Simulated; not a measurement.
# The substitutional impurity C_Si in Si (Fd-3m) at charge 0

Aim: the structure, spin and electronic states of C_Si in Si (Fd-3m) with charge 0. The model is a cell of 64 host atoms with 1 Si taken out and 1 C put in.

Method: plane-wave PAW DFT, PBE; relaxation and single points of a defect supercell.

## Step 1: The starting structure

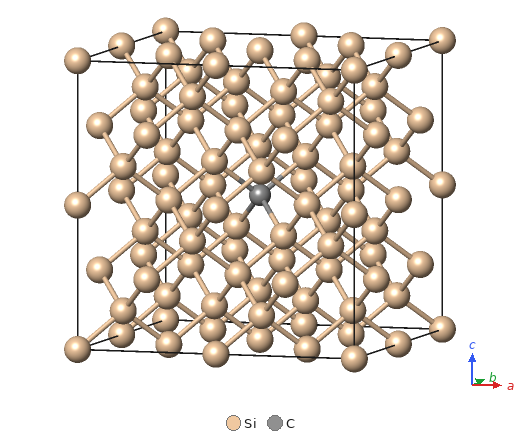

The starting structure, seen slightly off an axis (silicon light orange, carbon grey). Bonds to atoms that aren't drawn are left out. Some periodic images of atoms are drawn too.

The cell holds 64 atoms: 63 Si and 1 C. Its edges and angles: a = 10.939 Å, b = 10.939 Å, c = 10.939 Å, α = 90.0°, β = 90.0°, γ = 90.0°. It derives from Si (space group Fd-3m). Nearest the centre at fractional (0.500, 0.500, 0.500): C57 at 0.00 Å, Si23 at 2.37 Å, Si38 at 2.37 Å, Si16 at 2.37 Å, Si61 at 2.37 Å, Si60 at 3.87 Å, Si19 at 3.87 Å, Si12 at 3.87 Å.

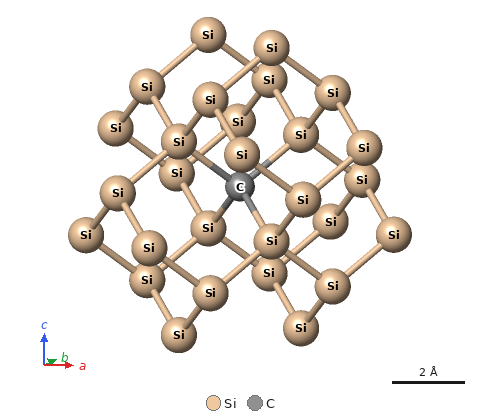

The atoms within 5 Å of the centre.

Coordinates:

```xyz
64
Lattice="10.9391 0.0000 0.0000 0.0000 10.9391 0.0000 0.0000 0.0000 10.9391" Properties=species:S:1:pos:R:3 pbc="T T T"
Si    0.0000    0.0000    0.0000
Si    0.0000    2.7348    2.7348
Si    2.7348    0.0000    2.7348
Si    2.7348    2.7348    0.0000
Si    1.3674    1.3674    1.3674
Si    1.3674    4.1022    4.1022
Si    4.1022    1.3674    4.1022
Si    4.1022    4.1022    1.3674
Si    0.0000    0.0000    5.4695
Si    0.0000    2.7348    8.2043
Si    2.7348    0.0000    8.2043
Si    2.7348    2.7348    5.4695
Si    1.3674    1.3674    6.8369
Si    1.3674    4.1022    9.5717
Si    4.1022    1.3674    9.5717
Si    4.1022    4.1022    6.8369
Si    0.0000    5.4695    0.0000
Si    0.0000    8.2043    2.7348
Si    2.7348    5.4695    2.7348
Si    2.7348    8.2043    0.0000
Si    1.3674    6.8369    1.3674
Si    1.3674    9.5717    4.1022
Si    4.1022    6.8369    4.1022
Si    4.1022    9.5717    1.3674
Si    0.0000    5.4695    5.4695
Si    0.0000    8.2043    8.2043
Si    2.7348    5.4695    8.2043
Si    2.7348    8.2043    5.4695
Si    1.3674    6.8369    6.8369
Si    1.3674    9.5717    9.5717
Si    4.1022    6.8369    9.5717
Si    4.1022    9.5717    6.8369
Si    5.4695    0.0000    0.0000
Si    5.4695    2.7348    2.7348
Si    8.2043    0.0000    2.7348
Si    8.2043    2.7348    0.0000
Si    6.8369    1.3674    1.3674
Si    6.8369    4.1022    4.1022
Si    9.5717    1.3674    4.1022
Si    9.5717    4.1022    1.3674
Si    5.4695    0.0000    5.4695
Si    5.4695    2.7348    8.2043
Si    8.2043    0.0000    8.2043
Si    8.2043    2.7348    5.4695
Si    6.8369    1.3674    6.8369
Si    6.8369    4.1022    9.5717
Si    9.5717    1.3674    9.5717
Si    9.5717    4.1022    6.8369
Si    5.4695    5.4695    0.0000
Si    5.4695    8.2043    2.7348
Si    8.2043    5.4695    2.7348
Si    8.2043    8.2043    0.0000
Si    6.8369    6.8369    1.3674
Si    6.8369    9.5717    4.1022
Si    9.5717    6.8369    4.1022
Si    9.5717    9.5717    1.3674
C     5.4695    5.4695    5.4695
Si    5.4695    8.2043    8.2043
Si    8.2043    5.4695    8.2043
Si    8.2043    8.2043    5.4695
Si    6.8369    6.8369    6.8369
Si    6.8369    9.5717    9.5717
Si    9.5717    6.8369    9.5717
Si    9.5717    9.5717    6.8369
```

The host's dielectric constants go in as inputs: 12.98 for the electrons alone, 12.98 with the ions, from a response run on this crystal (DFPT, PBE) at that run's own cell.

The cell's shortest repeat is 10.9 Å.

The run is spin-polarised, with the moment locked to 2 μB.

## Step 2: Relaxation, PBE

Each atom starts 0.03 Å or so off its site in a random direction: a symmetric start keeps its symmetry, and would miss off-centre moves and Jahn–Teller distortions. Forces are taken at the zone centre alone. The moment is locked at 2 μB to get this spin state; other moments, where tried, are runs of their own.

File q0_M2.relax_smeared/input.yaml:

```yaml
crystal:
  lattice:
    - [5.46954298, 0.0, 0.0]
    - [0.0, 5.46954298, 0.0]
    - [0.0, 0.0, 5.46954298]
  atoms:
    - { symbol: Si, position: [0.0, 0.0, 0.0] }
    - { symbol: Si, position: [0.0, 0.5, 0.5] }
    - { symbol: Si, position: [0.5, 0.0, 0.5] }
    - { symbol: Si, position: [0.5, 0.5, 0.0] }
    - { symbol: Si, position: [0.25, 0.25, 0.25] }
    - { symbol: Si, position: [0.25, 0.75, 0.75] }
    - { symbol: Si, position: [0.75, 0.25, 0.75] }
    - { symbol: Si, position: [0.75, 0.75, 0.25] }
  supercell: [2, 2, 2]
  defects: [{ substitution: { at: 56, symbol: C } }]
basis:
  ecutwfc: 420
  xc_grid: 2
hamiltonian:
  xc: pbe
  pseudopotentials: { kind: paw, paw: { folder: soft_1 } }
kpoints:
  mp_grid: { grid: [1, 1, 1] }
magnetization:
  spin_polarized: true
  initial_magnetization: 2
  spin_locking: { lock_magnetization: hard }
scf:
  occupations: { method: fermi_dirac, width: 0.01 }
  max_iter: 60
output:
  forces: true
  charged_corrections: { epsilon: 12.98, static_epsilon: 12.98 }
relax:
  f_tol: 0.008
  max_steps: 80
  random_displacement: { amplitude: 0.03, seed: 6 }
checkpoint:
  write: "../q0_M2.relax_smeared.run"
  compress: false
  write_wavefunctions: true
  write_every: 100000
```

Command:

```sh
> dft run input.yaml --threads 4 --pin off --max-ram 7536MiB --backend cpu --events-out ev --progress --plain --runs-dir out
```

Numbers of over 12 decimals in the logs are rounded to 6 here.

Log:

```text
[... repeated set-up lines and file paths are left out, and long positions are rounded to six places ...]
Engine: dft, aarch64-unknown-linux-gnu
Pseudopotentials: kind: paw
Pseudopotential: Si, paw, valence charge 4, recommended cutoff 420 eV (normal), soft_1/Si.paw
Pseudopotential: C, paw, valence charge 4, recommended cutoff 420 eV (normal), soft_1/C.paw
Functional definition: PBE
  parameter kappa = 0.804
  parameter beta = 0.066725
  exchange = pbe_x(kappa = kappa, mu = beta*pi^2/3)
  correlation = pbe_c(beta = beta)
Crystal: 64 atoms, lattice volume = 1309.010 Å³
Basis set: ecut = 420 eV, 25677 PW (Γ), exchange–correlation on 150×150×150 points (8 copies of the dense FFT grid, shifted against one another)
Bands: 193, of which v1, the nominal top of the filled ones, is band 128 counted from 1 (127 counted from 0)
Symmetry: 1 space group operations
k-points: 1
Non-local potential: Si, projectors of the file, l = 0: 2, l = 1: 2, l = 2: 1
Non-local potential: C, projectors of the file, l = 0: 2, l = 1: 2, l = 2: 1
PAW form: soft (Blöchl's): semilocal exchange-correlation on the pseudo side does not see the compensation charge
PAW one-centre angular grid: Si, 110 points (default); XC on 64 Gauss nodes
PAW one-centre angular grid: C, 110 points (default); XC on 64 Gauss nodes
Initial density: superposition of atomic densities (chi_scale 0.1, normalization cell, long waves kept (reshape's long-wave potential 0.19 eV rms))
Starting moments: Σ|m| = 2 μB on 64 of 64 sites
Initial wavefunctions: pseudopotential atomic-orbital guess
Functional: x = pbe(κ = 0.804, μ = 0.219515), c = pbe(β = 0.066725)
SCF iter   1: F=—  HF=-40302.311970 eV  |F-HF|=—  |Δ(HF+E_count)|=         —  Δρ=2.34e-2 (↑2.34e-2 ↓2.33e-2)  dr2=2.84e1  dr2_m=1.24e-2  M=2.000 μB ∫|m|=2.000 μB  β_m=0.30  ethr=3.10e-3  ⟨swp⟩=7.0  Hψ=1936  notcnv=0  defer=53
preconditioner: auto → Resta (q_TF=auto, 2.079 Å⁻¹)  ε∞=5.2  [insulator: Δε(μ)=0.048 eV  Ē_g=8.008 eV  σ=0.010 eV  W_gap=0.84  n_scr=202 (ndim 8)  ℏωp=16.4 eV  f_vac=0.000  D(μ)=16.00/eV (n_scr^D=80)  ε∞_Penn≈5.2]
spin=Collinear: Resta preconditioning applied to the charge; magnetization (m = ρ↑ − ρ↓) channel mixes plain (no charge-response kernel on spin).
SCF iter   2: F=—  HF=-40299.476523 eV  |F-HF|=—  |Δ(HF+E_count)|=    2.84e0  Δρ=1.76e-2 (↑1.76e-2 ↓1.74e-2)  dr2=1.55e1  dr2_m=5.71e-3  M=2.000 μB ∫|m|=2.003 μB  β_m=0.65  ethr=3.10e-3  ⟨swp⟩=1.0  Hψ=444  notcnv=0  defer=61
SCF iter   3: F=—  HF=-40296.394081 eV  |F-HF|=—  |Δ(HF+E_count)|=    3.08e0  Δρ=4.84e-3 (↑4.70e-3 ↓4.84e-3)  dr2=2.63e0  dr2_m=1.26e-3  M=2.000 μB ∫|m|=2.048 μB  β_m=0.55  ethr=3.10e-3  ⟨swp⟩=2.0  Hψ=528  notcnv=0  defer=61
SCF iter   4: F=—  HF=-40296.078748 eV  |F-HF|=—  |Δ(HF+E_count)|=   3.15e-1  Δρ=1.21e-3 (↑1.21e-3 ↓1.18e-3)  dr2=9.43e-2  dr2_m=6.79e-5  M=2.000 μB ∫|m|=2.063 μB  β_m=0.68  ethr=1.03e-3  ⟨swp⟩=3.0  Hψ=702  notcnv=0  defer=108
SCF iter   5: F=—  HF=-40296.147604 eV  |F-HF|=—  |Δ(HF+E_count)|=   6.89e-2  Δρ=4.76e-4 (↑4.76e-4 ↓4.76e-4)  dr2=1.51e-2  dr2_m=7.24e-6  M=2.000 μB ∫|m|=2.066 μB  β_m=0.84  ethr=3.69e-5  ⟨swp⟩=3.0  Hψ=507  notcnv=0  defer=108
SCF iter   6: F=—  HF=-40296.170121 eV  |F-HF|=—  |Δ(HF+E_count)|=   2.25e-2  Δρ=7.96e-5 (↑7.77e-5 ↓7.96e-5)  dr2=5.39e-4  dr2_m=1.00e-6  M=2.000 μB ∫|m|=2.070 μB  β_m=0.90  ethr=5.91e-6  ⟨swp⟩=2.5  Hψ=561  notcnv=0  defer=108
SCF iter   7: F=—  HF=-40296.170277 eV  |F-HF|=—  |Δ(HF+E_count)|=   1.56e-4  Δρ=2.27e-5 (↑2.27e-5 ↓2.14e-5)  dr2=4.90e-5  dr2_m=6.41e-8  M=2.000 μB ∫|m|=2.070 μB  β_m=0.89  ethr=2.11e-7  ⟨swp⟩=2.0  Hψ=654  notcnv=0  defer=108
SCF iter   8: F=—  HF=-40296.170312 eV  |F-HF|=—  |Δ(HF+E_count)|=   3.57e-5  Δρ=5.21e-6 (↑5.21e-6 ↓4.85e-6)  dr2=2.77e-6  dr2_m=1.10e-8  M=2.000 μB ∫|m|=2.070 μB  β_m=0.90  ethr=1.92e-8  ⟨swp⟩=2.0  Hψ=534  notcnv=0  defer=108
SCF iter   9: F=-40296.170315 eV  HF=-40296.170315 eV  |F-HF|=8.51e-8  |Δ(HF+E_count)|=   2.28e-6  Δρ=1.40e-6 (↑1.40e-6 ↓1.39e-6)  dr2=2.30e-7  dr2_m=1.93e-9  M=2.000 μB ∫|m|=2.070 μB  ethr=6.25e-10  ⟨swp⟩=4.0  Hψ=978  notcnv=0
SCF 1 converged in 9 iterations: F = -40296.170315 eV  dr2 = 2.30e-7
  greatest PAW one-centre occupation: 0.693 electrons in one spin orbital (limit 2), on the C atom at site 56 (counted from 0), in its partial waves of l = 0
relax step   1: F+E_penalty+E_count = -40296.17031468 eV  Δ(F+E_penalty+E_count) = +0.000e0 eV  max|allowed force component| = 1.532e0 eV/Å  Δτ_max = 0.0000 Å  (9 SCF iters, dr2 threshold 1.60e-6 eV, accepted)
[... the SCF cycles and remarks between the steps are left out from here to the last step ...]
relax step   2: F+E_penalty+E_count = -40297.84868139 eV  Δ(F+E_penalty+E_count) = -1.678e0 eV  max|allowed force component| = 8.240e-1 eV/Å  Δτ_max = 0.1996 Å  (6 SCF iters, dr2 threshold 1.00e-4 eV, accepted)
relax step   3: F+E_penalty+E_count = -40298.32489943 eV  Δ(F+E_penalty+E_count) = -4.762e-1 eV  max|allowed force component| = 3.125e-1 eV/Å  Δτ_max = 0.1963 Å  (6 SCF iters, dr2 threshold 4.24e-5 eV, accepted)
relax step   4: F+E_penalty+E_count = -40298.34533934 eV  Δ(F+E_penalty+E_count) = -2.044e-2 eV  max|allowed force component| = 1.005e-1 eV/Å  Δτ_max = 0.0368 Å  (6 SCF iters, dr2 threshold 1.40e-5 eV, accepted)
relax step   5: F+E_penalty+E_count = -40298.35440699 eV  Δ(F+E_penalty+E_count) = -9.068e-3 eV  max|allowed force component| = 2.332e-2 eV/Å  Δτ_max = 0.0095 Å  (7 SCF iters, dr2 threshold 1.04e-6 eV, accepted)
relax step   6: F+E_penalty+E_count = -40298.35474170 eV  Δ(F+E_penalty+E_count) = -3.347e-4 eV  max|allowed force component| = 9.432e-3 eV/Å  Δτ_max = 0.0023 Å  (7 SCF iters, accepted)
SCF iter   1: F=—  HF=-40298.355458 eV  |F-HF|=—  |Δ(HF+E_count)|=         —  Δρ=2.39e-5 (↑2.22e-5 ↓2.39e-5)  dr2=2.48e-5  dr2_m=2.27e-7  M=2.000 μB ∫|m|=2.100 μB  β_m=0.30  ethr=1.40e-7  ⟨swp⟩=4.0  Hψ=907  notcnv=0  defer=107
SCF iter   2: F=—  HF=-40298.354833 eV  |F-HF|=—  |Δ(HF+E_count)|=   6.24e-4  Δρ=1.74e-5 (↑1.60e-5 ↓1.74e-5)  dr2=1.17e-5  dr2_m=1.31e-7  M=2.000 μB ∫|m|=2.100 μB  β_m=0.65  ethr=9.71e-9  ⟨swp⟩=1.0  Hψ=444  notcnv=0  defer=107
SCF iter   3: F=—  HF=-40298.354833 eV  |F-HF|=—  |Δ(HF+E_count)|=   9.78e-7  Δρ=3.38e-6 (↑3.19e-6 ↓3.38e-6)  dr2=6.25e-7  dr2_m=8.22e-9  M=2.000 μB ∫|m|=2.100 μB  β_m=0.66  ethr=4.56e-9  ⟨swp⟩=3.0  Hψ=555  notcnv=0  defer=107
SCF iter   4: F=—  HF=-40298.354832 eV  |F-HF|=—  |Δ(HF+E_count)|=   1.32e-8  Δρ=9.73e-7 (↑9.73e-7 ↓9.53e-7)  dr2=7.59e-8  dr2_m=1.59e-9  M=2.000 μB ∫|m|=2.100 μB  β_m=0.67  ethr=2.44e-10  ⟨swp⟩=2.0  Hψ=535  notcnv=0  defer=107
iter 5 did not close the SCF: its close was put off for a magnetic moment that had not settled (scf_convergence_deferred on its scf_iter line)
SCF iter   5: F=-40298.354833 eV  HF=-40298.354833 eV  |F-HF|=3.86e-9  |Δ(HF+E_count)|=   6.21e-9  Δρ=3.68e-7 (↑3.68e-7 ↓3.56e-7)  dr2=8.05e-9  dr2_m=4.10e-10  M=2.000 μB ∫|m|=2.100 μB  β_m=0.83  ethr=2.50e-11  ⟨swp⟩=4.0  Hψ=957  notcnv=0
SCF iter   6: F=-40298.354833 eV  HF=-40298.354833 eV  |F-HF|=2.91e-10  |Δ(HF+E_count)|=   5.89e-9  Δρ=1.01e-7 (↑1.01e-7 ↓9.69e-8)  dr2=7.91e-10  dr2_m=2.99e-11  M=2.000 μB ∫|m|=2.100 μB  ethr=3.14e-12  ⟨swp⟩=1.0  Hψ=932  notcnv=0
SCF 7 converged in 6 iterations: F = -40298.354833 eV  dr2 = 7.91e-10
relax step   7: F+E_penalty+E_count = -40298.35483251 eV  Δ(F+E_penalty+E_count) = -9.082e-5 eV  max|allowed force component| = 1.612e-3 eV/Å  Δτ_max = 0.0012 Å  (6 SCF iters, accepted)
NSCF: frozen V_eff on 1 k-points
the band table was solved once a step of the walk had ended and its energy, with any forces and stress, was formed, with the checks that follow a solve (2320 applications of the Hamiltonian). They found nothing against the state; [...]
SCF converged after 6 iterations
Stability checked in part: among states of this total moment the steps that led to this state did not find it unstable. No probe was made; neither looks for a lower state of another moment (fixed_total_moment; see scf.lower_state_search)
Magnetization: 2.0000 μB (129.0000 up, 127.0000 down)
Absolute magnetization: 2.1040 μB (∫|ρ↑−ρ↓|, with the PAW one-centre terms)
Spin contamination: 0.0014 ħ² per cell (⟨S²⟩ above its minimum at these occupations)
Per-site moments (μB) at R_I (Å): [(0.00894287, 0.976167), (0.00883047, 0.974851), (0.00904374, 0.974795), [... 61 left out ...]
Free energy (F): -40298.354833 eV
Harris-Foulkes:  -40298.354833 eV  (|F-HF|=2.91e-10)
Internal energy: -40298.354034 eV  (E = F + TS)
E sigma→0 (E₀):  -40298.354433 eV
Entropy (-TS):   -0.000799 eV (-0.012 meV/atom)
Fermi energy:    6.272360 (↑ 6.570716, ↓ 6.003095) eV
--- Per-component energies (eV) ---
  E_band       = 248.717499
  E_kinetic    = 2625.412749
  E_local      = -1769.230144  (includes V_loc(G=0)·N_el)
  E_nonlocal   = 1443.192605
  E_hartree    = 549.594194
  E_xc         = -3583.932421
  E_vxc        = -3040.876772  (∫ρ·V_xc dr)
  E_paw        = -32329.123480  (= ΣΔE_a)
  E_vpaw       = -108.971613  (= ΣTr[D̂ρ^β])
  E_aug_tail   = 0.002342  (compensation charges beyond the density's cutoff)
  E_ewald      = -7234.269880
  E_smearing   = -0.000799  (= −TS)
  E_closure    = 0.000000  (closes the sum)
  Σ components = -40298.354833   (vs F -40298.354833, Δ=0.00e0)
--- Forces (eV/Å), atoms counted from 1 ---
  atom   1  Si     0.00019861    -0.00019607     0.00017014
  atom   2  Si     0.00029425     0.00054080     0.00026819
  [... 9 atoms left out ...]
  atom  12  Si     0.00029466     0.00029022    -0.00049092
  [... 3 atoms left out ...]
  atom  16  Si    -0.00128642    -0.00043166     0.00085920
  [... 2 atoms left out ...]
  atom  19  Si     0.00001192    -0.00037604     0.00004555
  [... 3 atoms left out ...]
  atom  23  Si    -0.00031317    -0.00063487     0.00019076
  [... 4 atoms left out ...]
  atom  28  Si     0.00011976    -0.00066219    -0.00029089
  [... 9 atoms left out ...]
  atom  38  Si     0.00048250    -0.00062362    -0.00066024
  [... 3 atoms left out ...]
  atom  42  Si     0.00063422     0.00043992     0.00023617
  [... 1 atom left out ...]
  atom  44  Si     0.00015092    -0.00019290    -0.00065038
  [... 12 atoms left out ...]
  atom  57  C      0.00064589     0.00161152     0.00013470
  [... 3 atoms left out ...]
  atom  61  Si    -0.00068189    -0.00051873    -0.00020094
  [... 3 atoms left out ...]
  max |Σ_I F_I| component: 9.14e-7 eV/Å
--- Band table (eV) ---
  k-point 0 ↑: bands = ["-6.5914", "-5.6377", "-4.7694", "-4.7693", [... 185 left out ...] "10.5409", "10.6414", "10.6415", "10.6430"]
  k-point 0 ↓: bands = ["-6.5165", "-5.6052", "-4.7354", "-4.7353", [... 185 left out ...] "10.5810", "10.6753", "10.6753", "10.6801"]
--- Relaxed structure (7 steps of the walk, 7 accepted, 0 SCFs on fresh bases) ---
  F+E_penalty+E_count = -40298.35483251 eV   max|allowed force component| = 1.612e-3 eV/Å
  atoms:
    - { symbol: Si, position: [5.1843718088311014e-5, 0.000351, -0.000103] }
    - { symbol: Si, position: [-0.000880, 0.250692, 0.250274] }
    [... 9 atoms left out ...]
    - { symbol: Si, position: [0.256599, 0.256847, 0.500642] }
    [... 3 atoms left out ...]
    - { symbol: Si, position: [0.393352, 0.392252, 0.606603] }
    [... 2 atoms left out ...]
    - { symbol: Si, position: [0.256618, 0.501054, 0.256427] }
    [... 3 atoms left out ...]
    - { symbol: Si, position: [0.393347, 0.607041, 0.391834] }
    [... 4 atoms left out ...]
    - { symbol: Si, position: [0.256362, 0.744065, 0.498919] }
    [... 9 atoms left out ...]
    - { symbol: Si, position: [0.607848, 0.392521, 0.392110] }
    [... 3 atoms left out ...]
    - { symbol: Si, position: [0.499310, 0.256832, 0.743337] }
    [... 1 atom left out ...]
    - { symbol: Si, position: [0.743581, 0.256836, 0.499430] }
    [... 12 atoms left out ...]
    - { symbol: C, position: [0.499784, 0.500580, 0.500165] }
    [... 3 atoms left out ...]
    - { symbol: Si, position: [0.608123, 0.607037, 0.606613] }
    [... 3 atoms left out ...]
```

The job ended after 78 s (4 threads of Arm Neoverse V1, shared host; peak memory 1.7 GiB; 5.1 min of CPU time).

Step by step:

| step | energy less that of the first step (eV) | largest force component (eV/Å) |
| --- | --- | --- |
| 1 | 0.0000 | 1.5320 |
| 2 | -1.6784 | 0.8240 |
| 3 | -2.1546 | 0.3125 |
| 4 | -2.1750 | 0.1005 |
| 5 | -2.1841 | 0.0233 |
| 6 | -2.1844 | 0.0094 |
| 7 | -2.1845 | 0.0016 |

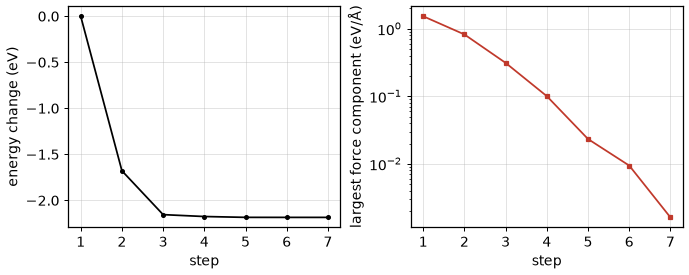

Energy and largest force along the relaxation.

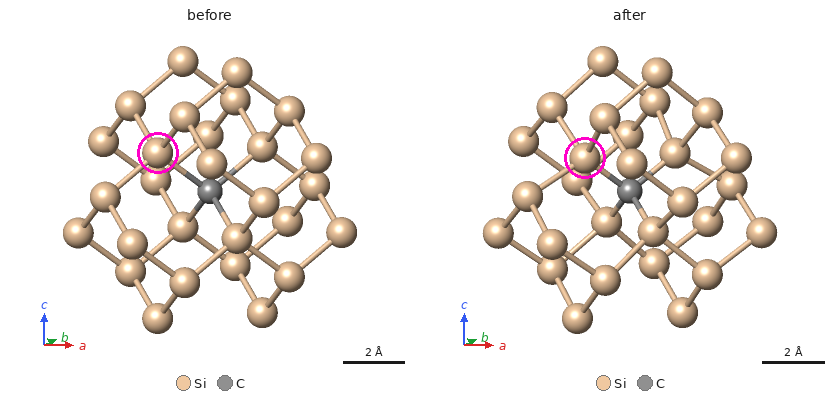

Before and after: the atoms that start within 5 Å of the centre. Si16, which moves most, is ringed if it is among them.

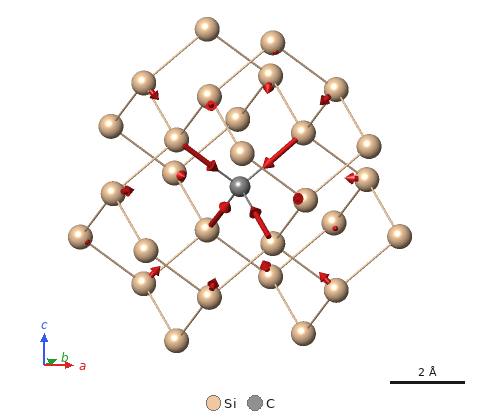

Displacements in the relaxation from the typed sites near the centre, exaggerated, the mean shift taken out; the longest in the cell stands for 0.34 Å.

The atoms that moved most (Å, from the sites as typed, ahead of the random displacement, the mean shift of all atoms taken out):

| atom | dx | dy | dz | length |
| --- | --- | --- | --- | --- |
| Si16 | 0.197 | 0.189 | -0.197 | 0.336 |
| Si23 | 0.197 | -0.196 | 0.189 | 0.336 |
| Si61 | -0.189 | -0.197 | -0.196 | 0.336 |
| Si38 | -0.192 | 0.192 | 0.192 | 0.332 |
| Si51 | -0.075 | -0.002 | 0.075 | 0.106 |
| Si44 | -0.074 | 0.075 | -0.002 | 0.105 |
| Si34 | 0.002 | 0.074 | 0.075 | 0.105 |
| Si60 | -0.075 | -0.068 | 0.012 | 0.102 |

The largest force component ends at 0.0016 eV/Å, within the tolerance of 0.008 eV/Å. The energy fell by 2.18 eV, counted from the randomly displaced start.

Neighbours of C57 at the end:

| atom | distance (Å) |
| --- | --- |
| Si16 | 2.029 |
| Si23 | 2.029 |
| Si61 | 2.029 |
| Si38 | 2.047 |
| Si27 | 3.766 |
| Si19 | 3.766 |
| Si28 | 3.766 |
| Si59 | 3.766 |
| Si12 | 3.766 |
| Si42 | 3.766 |
| Si58 | 3.766 |
| Si60 | 3.766 |
| Si50 | 3.766 |
| Si51 | 3.771 |
| Si44 | 3.771 |
| Si34 | 3.771 |

(Part 1 of 2 ends here.)

[Logs are printed without paths, hosts, clocks, repeated set-up lines and the standing remarks that a program may print on its own settings, such as how far it seeks lower states.]

[Hosts, paths, dates, database ids (printed as entryN), source tags and the programs' standing remarks are cut or masked in the printed files.]

[A defect's name tells the site on which it was built; relaxed atoms can leave that site.]

[For some hosts the program warned that the k-mesh of the response run may be too coarse for force constants and the static dielectric constant; such warnings are not shown here.]
